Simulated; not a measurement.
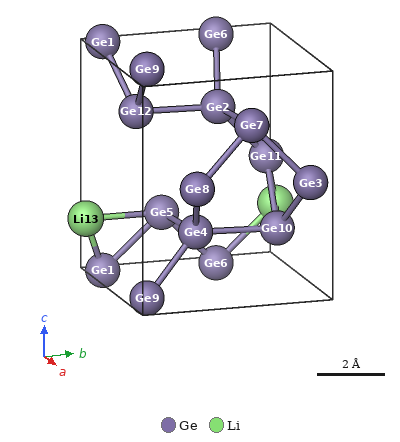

Fig. 1: The structure (ball-and-stick view of the cell of the calculation, seen slightly off an axis; atoms are numbered from 1 in the order of the input). Near neighbours in the crystal (not all of them lie inside the picture): Ge has 4 Ge at 2.52 to 2.55 Å and 1 Li at 1.99 to 2.89 Å; Ge has 4 Ge at 2.52 to 2.55 Å; Li has 6 Ge at 1.99 to 2.89 Å.

# Run report: LiGe$_{12}$, single-point calculation

The run: single-point calculation of LiGe$_{12}$ (defect cell, 13 atoms in the cell). Method and program: DFT PBE, scalar-relativistic, plane waves, PAW, PAW set soft_1, no spin polarisation.

The structure derives from an entry of the Crystallography Open Database. Figures and captions count atoms from 1; the log counts them from 0 in places.

## Input
```yaml
crystal:
  lattice:
    - [6.0209108791, 0.0, 0.0]
    - [0.0, 6.0209108791, 0.0]
    - [0.0, 0.0, 7.1306845632]
  atoms:
    - { symbol: Ge, position: [0.0870898561, 0.0870898561, 0.0] }
    - { symbol: Ge, position: [0.4129101439, 0.5870898561, 0.75] }
    - { symbol: Ge, position: [0.9129101439, 0.9129101439, 0.5] }
    - { symbol: Ge, position: [0.5870898561, 0.4129101439, 0.25] }
    - { symbol: Ge, position: [0.1705470826, 0.3704075755, 0.2517379997] }
    - { symbol: Ge, position: [0.1295924245, 0.6705470826, 0.0017379997] }
    - { symbol: Ge, position: [0.8294529174, 0.6295924245, 0.7517379997] }
    - { symbol: Ge, position: [0.8704075755, 0.3294529174, 0.5017379997] }
    - { symbol: Ge, position: [0.6705470826, 0.1295924245, 0.9982620003] }
    - { symbol: Ge, position: [0.6295924245, 0.8294529174, 0.2482620003] }
    - { symbol: Ge, position: [0.3294529174, 0.8704075755, 0.4982620003] }
    - { symbol: Ge, position: [0.3704075755, 0.1705470826, 0.7482620003] }
    - { symbol: Li, position: [0.1705470826, -0.0295924245, 0.2517379997] }
basis:
  ecutwfc: 420
kpoints:
  mp_grid: { grid: [4, 4, 4] }
hamiltonian:
  xc: pbe
  pseudopotentials: { kind: paw, paw: { folder: soft_1 } }
scf:
  occupations: { method: gaussian, width: 0.05 }
output:
  forces: true
  stress: true
  eigenvalues: true
  write_density: true
  write_potential: true
  elf: true
  volumetric_format: npy
```

Machine: 4 threads of Intel Xeon (Sapphire Rapids), 32 GiB of memory available, shared host.

Run as:
```bash
dft run input.yaml --threads 4 --pin off --max-ram 8192MiB --backend cpu --events-out ev --progress --plain --runs-dir out
```

## The program's output
```
Engine: dft, x86_64-unknown-linux-gnu
Pseudopotentials: kind: paw
Pseudopotential: Ge, paw, valence charge 14, recommended cutoff 420 eV (normal), [file]
Pseudopotential: Li, paw, valence charge 3, recommended cutoff 420 eV (normal), [file]
Functional definition: PBE
  parameter kappa = 0.804
  parameter beta = 0.06672455060314922
  exchange = pbe_x(kappa = kappa, mu = beta*pi^2/3)
  correlation = pbe_c(beta = beta)
Crystal: 13 atoms, lattice volume = 258.497 Å³
Basis set: ecut = 420 eV, 5067 PW (Γ), exchange–correlation on 90×90×96 points (8 copies of the dense FFT grid, shifted against one another)
Bands: 103, of which v1, the nominal top of the filled ones, is band 86 counted from 1 (85 counted from 0)
Symmetry: 1 space group operations
Space group: P1 (ITA 1), of the structure as read, at distance tolerance 6.4e-5 Å
k-points: 36 of 64 (time reversal used)
Non-local potential: Ge, projectors of the file, l = 0: 2, l = 1: 2, l = 2: 3, l = 3: 1
Non-local potential: Li, projectors of the file, l = 0: 3, l = 1: 2, l = 2: 1
PAW form: soft (Blöchl's): semilocal exchange-correlation on the pseudo side does not see the compensation charge
PAW one-centre angular grid: Ge, 590 points (default); XC on 64 Gauss nodes
PAW one-centre angular grid: Li, 110 points (default); XC on 96 Gauss nodes
Initial density: superposition of atomic densities (chi_scale 0.1, normalization cell, long waves kept (reshape's long-wave potential 0.04 eV rms))
Initial wavefunctions: pseudopotential atomic-orbital guess
Functional: x = pbe(κ = 0.804, μ = 0.2195149727645171), c = pbe(β = 0.06672455060314922)
SCF iter   1: F=—  HF=-51743.061849 eV  |F-HF|=—  |Δ(HF+E_count)|=         —  Δρ=3.71e-2  dr2=7.57e0  ethr=3.10e-3  ⟨swp⟩=5.9  Hψ=13341  notcnv=0  defer=9
preconditioner: auto → Resta (q_TF=auto, 2.547 Å⁻¹)  ε∞=2.9  [insulator: Δε(μ)=0.052 eV  Ē_g=21.959 eV  σ=0.050 eV  W_gap=0.54  n_scr=80 (ndim 8)  ℏωp=30.0 eV  f_vac=0.000  D(μ)=3.60/eV (n_scr^D=18)  ε∞_Penn≈2.9]
SCF iter   2: F=—  HF=-51741.541980 eV  |F-HF|=—  |Δ(HF+E_count)|=    1.52e0  Δρ=1.91e-2  dr2=8.25e-1  ethr=3.10e-3  ⟨swp⟩=2.9  Hψ=5005  notcnv=0  defer=372
preconditioner: auto → Kerker (q_TF=auto, 2.547 Å⁻¹)  [metal: Δε(μ)=0.003 eV  Ē_g=22.116 eV  σ=0.050 eV  W_gap=0.03  n_scr=80 (ndim 8)  ℏωp=30.0 eV  f_vac=0.000  D(μ)=5.65/eV (n_scr^D=28)]
SCF iter   3: F=—  HF=-51741.479413 eV  |F-HF|=—  |Δ(HF+E_count)|=   6.26e-2  Δρ=1.05e-2  dr2=3.08e-1  ethr=4.83e-4  ⟨swp⟩=2.0  Hψ=3607  notcnv=0  defer=372
SCF iter   4: F=—  HF=-51741.460774 eV  |F-HF|=—  |Δ(HF+E_count)|=   1.86e-2  Δρ=2.99e-3  dr2=4.43e-2  ethr=1.80e-4  ⟨swp⟩=2.0  Hψ=6636  notcnv=0  defer=372
SCF iter   5: F=—  HF=-51741.435500 eV  |F-HF|=—  |Δ(HF+E_count)|=   2.53e-2  Δρ=1.31e-3  dr2=5.59e-3  ethr=2.59e-5  ⟨swp⟩=2.0  Hψ=6636  notcnv=0  defer=372
SCF iter   6: F=—  HF=-51741.436456 eV  |F-HF|=—  |Δ(HF+E_count)|=   9.56e-4  Δρ=3.35e-4  dr2=3.66e-4  ethr=3.27e-6  ⟨swp⟩=3.0  Hψ=6584  notcnv=0  defer=372
SCF iter   7: F=—  HF=-51741.436421 eV  |F-HF|=—  |Δ(HF+E_count)|=   3.51e-5  Δρ=1.38e-4  dr2=7.30e-5  ethr=2.14e-7  ⟨swp⟩=2.0  Hψ=6385  notcnv=0  defer=372
SCF iter   8: F=—  HF=-51741.436565 eV  |F-HF|=—  |Δ(HF+E_count)|=   1.45e-4  Δρ=6.09e-5  dr2=1.64e-5  ethr=4.27e-8  ⟨swp⟩=2.0  Hψ=6757  notcnv=0  defer=372
SCF iter   9: F=—  HF=-51741.436566 eV  |F-HF|=—  |Δ(HF+E_count)|=   1.00e-6  Δρ=2.32e-5  dr2=3.27e-6  ethr=9.59e-9  ⟨swp⟩=2.0  Hψ=6382  notcnv=0  defer=372
SCF iter  10: F=—  HF=-51741.436567 eV  |F-HF|=—  |Δ(HF+E_count)|=   2.83e-7  Δρ=7.21e-6  dr2=2.80e-7  ethr=1.91e-9  ⟨swp⟩=2.0  Hψ=4219  notcnv=0  defer=372
SCF iter  11: F=-51741.436567 eV  HF=-51741.436567 eV  |F-HF|=7.24e-8  |Δ(HF+E_count)|=   3.45e-8  Δρ=2.91e-6  dr2=3.67e-8  ethr=5.85e-11  ⟨swp⟩=14.4  Hψ=29321  notcnv=0
SCF 1 converged in 11 iterations: F = -51741.436567 eV  dr2 = 3.67e-8
  greatest PAW one-centre occupation: 1.000 electrons in one spin orbital (limit 2), on the Li atom at site 12 (counted from 0), in its partial waves of l = 0
```

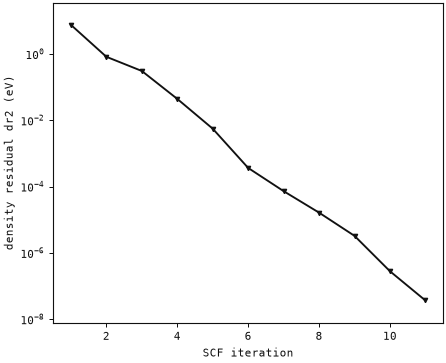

Fig. 2: Convergence of the self-consistent field: density residual dr2 against the SCF iteration. The residual falls at every step.

```
SCF converged after 11 iterations
Free energy (F): -51741.436567 eV
Harris-Foulkes:  -51741.436567 eV  (|F-HF|=7.24e-8)
Internal energy: -51741.429331 eV  (E = F + TS)
E sigma→0 (E₀):  -51741.432949 eV
Entropy (-TS):   -0.007236 eV (-0.557 meV/atom)
Fermi energy:    9.729257 eV
--- Per-component energies (eV) ---
  E_band       = -1713.008159
  E_kinetic    = 1131.122876
  E_local      = -25555.283425  (includes V_loc(G=0)·N_el)
  E_nonlocal   = 2578.382051
  E_hartree    = 12205.435416
  E_xc         = -872.075549
  E_vxc        = -796.431413  (∫ρ·V_xc dr)
  E_paw        = -24165.352733  (= ΣΔE_a)
  E_vpaw       = -3481.676748  (= ΣTr[D̂ρ^β])
  E_aug_tail   = 0.000434  (compensation charges beyond the density's cutoff)
  E_ewald      = -17063.658402
  E_smearing   = -0.007236  (= −TS)
  E_closure    = -0.000000  (closes the sum)
  Σ components = -51741.436567   (vs F -51741.436567, Δ=0.00e0)
--- Forces (eV/Å), atoms counted from 1 ---
  atom   1  Ge    -0.99786358     1.39546195    -3.41596533
  atom   2  Ge    -0.01380336     0.07402499    -0.05688759
  atom   3  Ge    -0.82385536    -0.11848678     0.66382860
  atom   4  Ge     0.13579944    -0.03140945    -0.01806178
  atom   5  Ge     0.09250042     0.81485895     0.27928024
  atom   6  Ge     0.07358983    -0.51397361    -0.26118011
  atom   7  Ge     0.02510423     0.09168736     0.02902199
  atom   8  Ge    -0.04480173     0.04753428     0.04921806
  atom   9  Ge    -0.03780887     0.02101505    -0.07770527
  atom  10  Ge     0.06476982    -0.09234842    -0.21013307
  atom  11  Ge     1.22009783    -0.69373395     2.16870011
  atom  12  Ge    -0.00974233    -0.02049985    -0.02616587
  atom  13  Li     0.31601764    -0.97415399     0.87601529
  max |Σ_I F_I| component: 3.47e-5 eV/Å
--- Stress (GPa, compression-positive) ---
        3.330332      -0.722233       1.644478
       -0.722233       3.473546      -1.357759
        1.644478      -1.357761       7.775512
  P = ⅓ Tr σ = 4.8598 GPa (48.598 kbar)
--- Band table (eV; the first three rows and the last of 36) ---
  k-point 0: bands = ["-37.0732", "-15.4940", "-15.4524", "-15.4447", "-15.4346", "-15.4280", "-15.4173", "-15.4124", "-15.4037", "-15.4012", "-15.3895", "-15.3840", "-15.3804", "-15.3735", "-15.3667", "-15.3596", "-15.3555", "-15.3454", "-15.3405", "-15.3350", "-15.3220", "-15.3179", "-15.3134", "-15.3110", "-15.3072", "-15.3026", "-15.2914", "-15.2893", "-15.2881", "-15.2818", "-15.2737", "-15.2643", "-15.2614", "-15.2555", "-15.2529", "-15.2513", "-15.2379", "-15.2285", "-15.2278", "-15.2251", "-15.2189", "-15.2127", "-15.2058", "-15.1942", "-15.1861", "-15.1825", "-15.1780", "-15.1763", "-15.1600", "-15.1522", "-15.1511", "-15.1488", "-15.1450", "-15.1370", "-15.1288", "-15.1265", "-15.1146", "-15.1064", "-15.1046", "-15.0913", "-15.0615", "-3.3705", "-1.2444", "-1.0289", "-0.2404", "0.3446", "0.3569", "0.3937", "2.4893", "2.8514", "2.9706", "3.1295", "3.4601", "4.9619", "5.1915", "5.2972", "5.4806", "5.8060", "6.1399", "6.1771", "7.1033", "7.6574", "7.7756", "7.9172", "8.2614", "10.0484", "10.3203", "10.4038", "11.2481", "11.9956", "12.1962", "12.3192", "12.4446", "12.8391", "12.8674", "13.3511", "13.4291", "14.3965", "14.6491", "14.9149", "15.0148", "15.1152", "15.4429"]
  k-point 1: bands = ["-37.0732", "-15.4942", "-15.4526", "-15.4444", "-15.4372", "-15.4277", "-15.4159", "-15.4112", "-15.4059", "-15.4032", "-15.3908", "-15.3830", "-15.3786", "-15.3699", "-15.3645", "-15.3604", "-15.3528", "-15.3450", "-15.3394", "-15.3352", "-15.3237", "-15.3199", "-15.3138", "-15.3097", "-15.3055", "-15.3028", "-15.2959", "-15.2909", "-15.2869", "-15.2809", "-15.2740", "-15.2691", "-15.2622", "-15.2577", "-15.2514", "-15.2466", "-15.2402", "-15.2298", "-15.2270", "-15.2227", "-15.2180", "-15.2147", "-15.2067", "-15.1939", "-15.1870", "-15.1793", "-15.1776", "-15.1744", "-15.1608", "-15.1531", "-15.1517", "-15.1486", "-15.1441", "-15.1390", "-15.1299", "-15.1247", "-15.1146", "-15.1083", "-15.1016", "-15.0914", "-15.0618", "-3.2165", "-2.0409", "-0.3200", "-0.1567", "0.0491", "0.4300", "0.8987", "1.9679", "2.4979", "3.1229", "3.3337", "3.4209", "4.5141", "4.7058", "5.8303", "5.9178", "6.2967", "6.5106", "6.6489", "6.7926", "7.3585", "7.6753", "7.8251", "7.9862", "10.3900", "10.6774", "10.8229", "11.0570", "11.2075", "11.2941", "11.4321", "11.8387", "12.5844", "13.2869", "14.0315", "14.1277", "14.4055", "14.7042", "14.7950", "14.8845", "14.9757", "15.2098"]
  k-point 2: bands = ["-37.0732", "-15.4944", "-15.4527", "-15.4442", "-15.4392", "-15.4276", "-15.4140", "-15.4119", "-15.4064", "-15.4040", "-15.3933", "-15.3821", "-15.3774", "-15.3654", "-15.3608", "-15.3596", "-15.3554", "-15.3448", "-15.3366", "-15.3345", "-15.3255", "-15.3206", "-15.3130", "-15.3123", "-15.3060", "-15.3011", "-15.2982", "-15.2912", "-15.2861", "-15.2822", "-15.2745", "-15.2719", "-15.2624", "-15.2588", "-15.2504", "-15.2452", "-15.2419", "-15.2304", "-15.2277", "-15.2200", "-15.2181", "-15.2154", "-15.2069", "-15.1944", "-15.1865", "-15.1790", "-15.1772", "-15.1694", "-15.1631", "-15.1533", "-15.1528", "-15.1486", "-15.1428", "-15.1409", "-15.1309", "-15.1226", "-15.1162", "-15.1080", "-15.1001", "-15.0916", "-15.0621", "-2.7827", "-2.7408", "-0.1770", "-0.0717", "0.3019", "0.3592", "1.3184", "1.4546", "2.6253", "2.7758", "3.3270", "3.4113", "4.4457", "4.4785", "5.8769", "6.0519", "6.6121", "6.8323", "6.8806", "7.0155", "7.5851", "7.7210", "7.8812", "8.0651", "9.3407", "9.6079", "10.2931", "10.4474", "11.9331", "12.0093", "12.0364", "12.1026", "13.0027", "13.0769", "13.3052", "13.3508", "14.0967", "14.1625", "14.3545", "14.3829", "15.4914", "15.6760"]
  k-point 35: bands = ["-37.0732", "-15.4860", "-15.4629", "-15.4472", "-15.4284", "-15.4257", "-15.4116", "-15.3999", "-15.3926", "-15.3921", "-15.3854", "-15.3811", "-15.3771", "-15.3742", "-15.3703", "-15.3624", "-15.3545", "-15.3434", "-15.3359", "-15.3340", "-15.3313", "-15.3257", "-15.3163", "-15.3120", "-15.3065", "-15.3007", "-15.2972", "-15.2938", "-15.2825", "-15.2768", "-15.2672", "-15.2580", "-15.2554", "-15.2530", "-15.2442", "-15.2403", "-15.2349", "-15.2301", "-15.2256", "-15.2195", "-15.2174", "-15.2098", "-15.2083", "-15.1990", "-15.1887", "-15.1843", "-15.1790", "-15.1722", "-15.1683", "-15.1647", "-15.1541", "-15.1470", "-15.1443", "-15.1402", "-15.1375", "-15.1309", "-15.1243", "-15.1186", "-15.1015", "-15.0984", "-15.0808", "-1.5020", "-1.4110", "-1.3117", "-1.2780", "-0.4323", "-0.3414", "-0.2652", "-0.2265", "3.8005", "4.1892", "4.2327", "4.2645", "6.0961", "6.1164", "6.2361", "6.2545", "7.2039", "7.4158", "7.4847", "7.5433", "7.6285", "7.8150", "7.8758", "7.9169", "9.5916", "9.6583", "9.9683", "10.0616", "10.4019", "10.5918", "10.8034", "10.8139", "12.3669", "12.4832", "12.6359", "12.6549", "13.6999", "13.9135", "13.9431", "14.0004", "14.6969", "14.7045"]
```

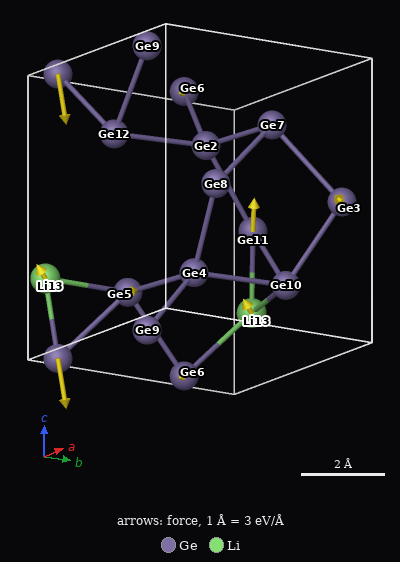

Fig. 3: Forces on the atoms as yellow arrows (ball-and-stick view of the cell of the calculation, seen at an oblique angle; atoms are numbered from 1 in the order of the input); the smallest are left out. The largest act on Ge1 (3.82 eV/Å); Ge11 (2.58 eV/Å); Li13 (1.35 eV/Å). The geometry is not a stationary point of this energy.

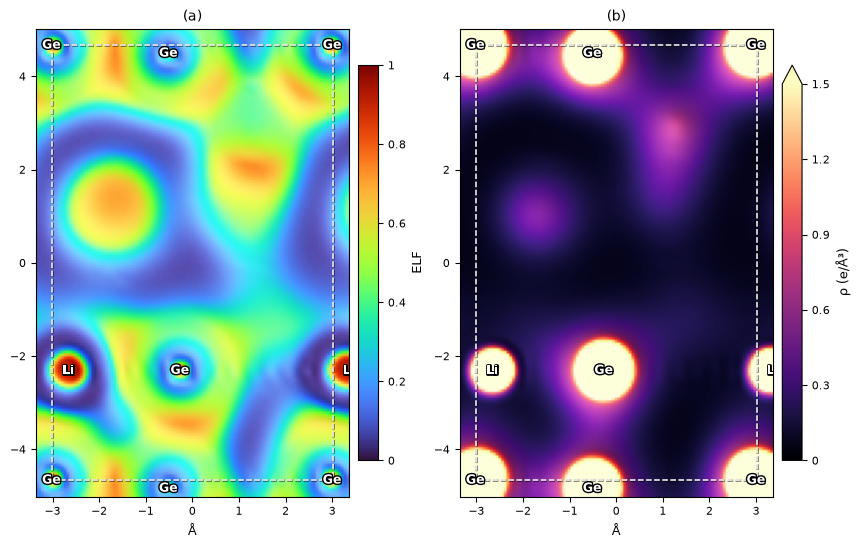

Fig. 4: (a) electron localisation function; (b) valence electron density on the (101) plane of the calculation cell. Atoms in the plane: Ge and Li. Ge–Ge (2.52 Å): ρ at the midpoint is about 0.45 e/Å³; the ELF peaks at about 0.75 between the atoms (localised, shared-pair bonding). Away from the nuclei the density in this plane falls to 0.04 e/Å³ at its lowest. The strong features right at Ge and Li lie inside the PAW spheres (semicore, d or f shells) and say nothing about bonding. The fields are those of the smooth PAW valence density.

## Key numbers

```json
{"quantity": "outcome", "value": "converged"}
{"quantity": "electrons treated", "value": "171"}
{"quantity": "free energy", "value": "−51741.4366 eV"}
{"quantity": "Fermi energy", "value": "9.729 eV"}
{"quantity": "gap on the k-point mesh", "value": "none (metallic)"}
{"quantity": "pressure", "value": "4.86 GPa"}
{"quantity": "largest force (length of the vector)", "value": "3.823 eV/Å"}
{"quantity": "wall time", "value": "25 s (CPU time 95 s)"}
{"quantity": "peak memory", "value": "1.3 GiB"}
```
